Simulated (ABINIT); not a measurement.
# Selenium (P3_121, 3 atoms a cell): a self-consistent loop beyond G0W0, cycle by cycle, part 2 of 2

How far does self-consistency move the gap of Selenium (P3_121, 3 atoms a cell)?

ABINIT 10.8.3; PBE and many-body steps on it, plane waves. Known limits of the many-body steps: not at the basis limit; no spin-orbit coupling; coarse k mesh.

So far. Step 14 (QSGW, cycle 4): Against the cycle before, the gap moves by +0.027 eV.

## 15. Screening, 3×3×2 mesh, 97 bands, screening to 108.8 eV

This step: RPA screening on PBE, plane waves, norm-conserving pseudopotentials.

Input file run.abi:

```
acell 3*1.0 Angstrom
rprim 
  4.366199999998 0.000000000000 0.000000000000
  -2.183099999999 3.781240118002 0.000000000000
  0.000000000000 0.000000000000 4.953600000000
ntypat 1
znucl 34
natom 3
typat 1 1 1
xred 
  0.225400000000 0.000000000000 0.333333333333
  0.000000000000 0.225400000000 0.666666666667
  0.774600000000 0.774600000000 -0.000000000000
pp_dirpath "pseudos"
pseudos "Se.upf"
ecut 48
ngkpt 3 3 2
nshiftk 1
shiftk 0 0 0
kptopt 1
chksymbreak 0
istwfk *1
occopt 1
irdwfk 1
optdriver 3
nband 97
ecuteps 4
inclvkb 2
awtr 1
symchi 1
gwcalctyp 28
mbpt_sciss 1.028 eV
nqptdm 1
qptdm 
  0 0 0
indata_prefix "in"
outdata_prefix "out"
tmpdata_prefix "tmp"
```

The run is started by

```sh
> OMP_NUM_THREADS=1 mpirun -n 8 abinit run.abi > log
```

Wall time 14 s (8 MPI ranks of AMD EPYC 7R43, shared host); peak memory 2.9 GiB.

Numbers from this step:

```
ε∞ with local fields, on this mesh, along the program's q direction : 11.45
the same without local fields                                       : 12.91
plasma frequency                                                    : 34.84 eV
plane waves in the screening matrix                                 : 225
```

This screening uses the functional's bands under a rigid shift, the mean opening of the cycle before.

## 16. Screening, 3×3×2 mesh, 97 bands, screening to 108.8 eV

This step: RPA screening on PBE from quasiparticle energies and orbitals, plane waves, norm-conserving pseudopotentials.

Changes to run.abi since step 15:

```diff
@@ -30,7 +30,11 @@
 symchi 1
+irdqps 1
 gwcalctyp 28
-mbpt_sciss 1.028 eV
-nqptdm 1
+nqptdm 5
 qptdm 
-  0 0 0
+  0.3333333333 0.0000000000 0.0000000000
+  0.3333333333 0.3333333333 0.0000000000
+  0.0000000000 0.0000000000 0.5000000000
+  0.3333333333 0.0000000000 0.5000000000
+  0.3333333333 0.3333333333 0.5000000000
 indata_prefix "in"
```

Input file mrgscr.stdin:

```
2
merged
q0_SCR
out_SCR
1
```

The run is started by

```sh
> OMP_NUM_THREADS=1 mpirun -n 8 abinit run.abi > log; mrgscr < mrgscr.stdin
```

Elapsed: 23 s, on 8 MPI ranks; peak memory 2.8 GiB.

This step gave:

| Quantity | Value |
| --- | --- |
| plasma frequency | 34.84 eV |
| plane waves in the screening matrix | 225 |

This screening reads the quasiparticle levels of the cycle before.

## 17. QSGW, cycle 5

This step: QSGW on PBE, plane waves, norm-conserving pseudopotentials.

Changes to run.abi since step 16:

```diff
@@ -24,12 +24,10 @@
 irdwfk 1
-optdriver 3
+optdriver 4
 nband 97
-ecuteps 4
-inclvkb 2
-awtr 1
-symchi 1
-irdqps 1
 gwcalctyp 28
-nqptdm 5
-qptdm 
+ecutsigx 48
+symsigma 0
+nkptgw 6
+kptgw 
+  0.0000000000 0.0000000000 0.0000000000
   0.3333333333 0.0000000000 0.0000000000
@@ -39,2 +37,14 @@
   0.3333333333 0.3333333333 0.5000000000
+bdgw 
+  31 53
+  31 53
+  31 53
+  31 53
+  31 53
+  31 53
+ecuteps 4
+irdscr 1
+ppmodel 1
+irdqps 1
+rhoqpmix 0.3
 indata_prefix "in"
```

The run is started by

```sh
> OMP_NUM_THREADS=1 mpirun -n 8 abinit run.abi > log
```

The job ended after 91 s (8 MPI ranks; peak memory 4.5 GiB; 12 min of CPU time).

This step gave:

```
quasiparticle gap on the mesh                         : 2.146 eV
gap of the density functional on the mesh             : 1.261 eV
k of the valence top                                  : 0.3333, 0.3333, 0.5
k of the conduction bottom                            : 0, 0, 0.5
least direct quasiparticle gap on the computed points : 2.149 eV
```

Against the cycle before, the gap moves by +0.012 eV.

## 18. The runs together

Times are wall times on 8 MPI ranks of AMD EPYC 7R43, shared host, good to a factor of about two. A run's time includes the screening step that it read.

| run | mesh | bands | screening cutoff (eV) | DFT gap (eV) | gap on the mesh (eV) | direct (eV) | ε∞ used | time |
| --- | --- | --- | --- | --- | --- | --- | --- | --- |
| G0W0 | 3×3×2 | 97 | 108.8 | 1.261 | 1.911 | 1.911 | 15.70 | 50 s |
| QSGW, cycle 1 | 3×3×2 | 97 | 108.8 | 1.261 | 1.972 | 2.060 | 15.70 | 2.3 min |
| QSGW, cycle 2 | 3×3×2 | 97 | 108.8 | 1.261 | 2.051 | 2.113 | 11.77 | 2.3 min |
| QSGW, cycle 3 | 3×3×2 | 97 | 108.8 | 1.261 | 2.107 | 2.134 | 11.56 | 2.5 min |
| QSGW, cycle 4 | 3×3×2 | 97 | 108.8 | 1.261 | 2.134 | 2.143 | 11.49 | 2.2 min |
| QSGW, cycle 5 | 3×3×2 | 97 | 108.8 | 1.261 | 2.146 | 2.149 | 11.45 | 2.1 min |

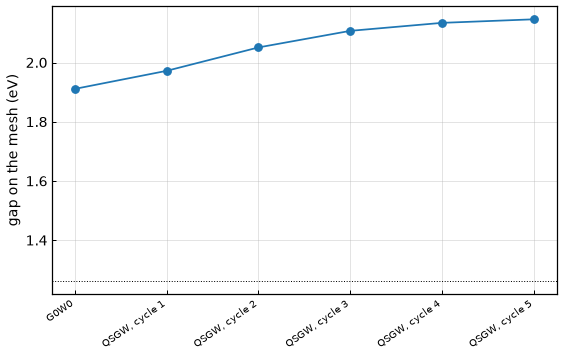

The gap through the cycles; the dotted line is the starting gap.

## 19. Results

| Item | Value |
| --- | --- |
| G0W0 | 1.911 eV |
| QSGW, cycle 1 | 1.972 eV |
| QSGW, cycle 2 | 2.051 eV |
| QSGW, cycle 3 | 2.107 eV |
| QSGW, cycle 4 | 2.134 eV |
| QSGW, cycle 5 | 2.146 eV |
| known limits | not at the basis limit; no spin-orbit coupling; coarse k mesh |

In words: Only the bands that the input lists are updated; the others, empty or deep, keep the functional's energies or take a rigid shift. QSGW ends at 2.15 eV, +0.23 eV from G0W0, after 5 cycles that took 11 min beside the first screening; the last moved the gap by 0.012 eV. Against experiment, by QSGW, cycle 5: the gap of 2.15 eV lies +0.47 eV from the measured 1.68 eV (electronic, 78 K, 2023); the gap of 2.15 eV lies +0.20 eV from the measured 1.95 ± 0.04 eV (optical, 2017). An exciton line or allowed optical edge lies below the quasiparticle gap by the binding energy; a forbidden edge can push the onset above it. These are gaps on the mesh, at modest bands and cutoff. The calculation has static nuclei and no excitons; a measured gap holds zero-point and thermal motion, which mostly lowers it. Bands and cutoff are finite, so the gap is not at the basis limit. The miss can reach some tenths of an eV and take either sign; the mesh is an error of its own. A denser mesh or path gives a starting gap of 1.03 eV: the GW mesh misses a band edge, so its gaps are not the fundamental one. The 3×3×2 mesh is coarse for this cell, which bears on the long-range parts of exchange and screening. In the updated screening the q = 0 part is built from Kohn-Sham bands under a rigid shift, the other q from the quasiparticle levels. The many-body steps are scalar-relativistic: spin-orbit coupling is not in them.

[Paths, hosts, dates, memory and timing lines, banners, echoed tables and standing remarks are left out of the program output.]

[Logs are printed without paths, hosts, clocks, repeated set-up lines and the standing remarks that a program may print on its own settings, such as how far it seeks lower states.]

[Runs of the session that timed out or met a known fault of the program may be left out.]

[Hosts, paths, dates, database ids (printed as entryN), source tags and the programs' standing remarks are cut or masked in the printed files.]

[G0W0 gaps are taken among the corrected bands and points alone; a level outside them can change the order at an edge.]

[Where the unnamed code stands beside ABINIT at settings called matched, ABINIT's density can come from a denser mesh and the files from another edition; pairs whose starting gaps differed by over 0.03 eV were left out, so agreement reads better than it is.]
